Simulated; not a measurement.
# How much light does one layer of ZnBr₂ absorb?

A sheet of ZnBr₂, a = 3.798 Å in the plane. Its cell was built from a single layer of MnBr₂, with all Mn replaced by Zn. The response was computed with PBE, from independent transitions between the bands, on a mesh of 9 × 9 × 1 k-points, with Gaussian lines of 0.25 eV full width. The curve is for a free sheet in a vacuum, with light falling on it at a right angle.

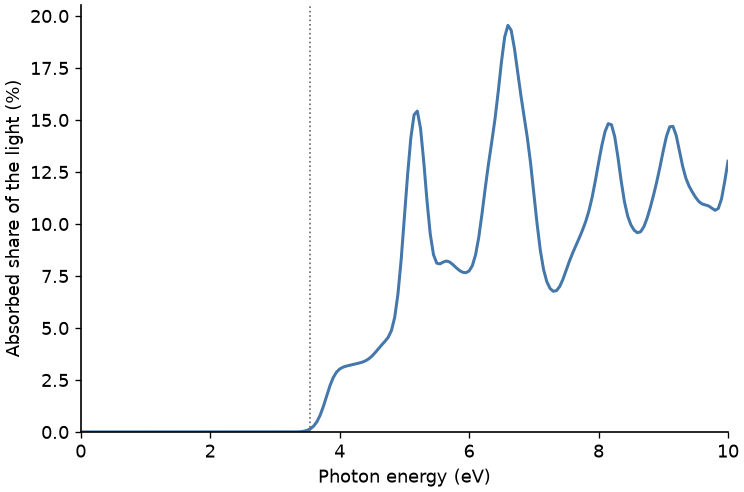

The dotted line marks the smallest vertical gap on the mesh, 3.54 eV. In the range drawn absorption is strongest at 6.6 eV, where the sheet takes up 19.5 % of the light. The first maximum lies at 5.2 eV with 15.5 %.

Weak waves in the curves can still stem from the k-mesh. The attraction between electron and hole, which binds excitons especially strongly in sheets, is left out. Local fields are left out too. PBE as a rule gives too small a gap, which the missing attraction, strong in sheets, offsets in part. Whether the sheet is stable in this form isn't tested.

Cost of the run (SCF and optical response, PBE, ZnBr2, 3 atoms, k-mesh 7×7×1, cutoff 420 eV, dense mesh 9×9×1): 10 s of wall time on 4 threads of Arm Neoverse V1, shared host.
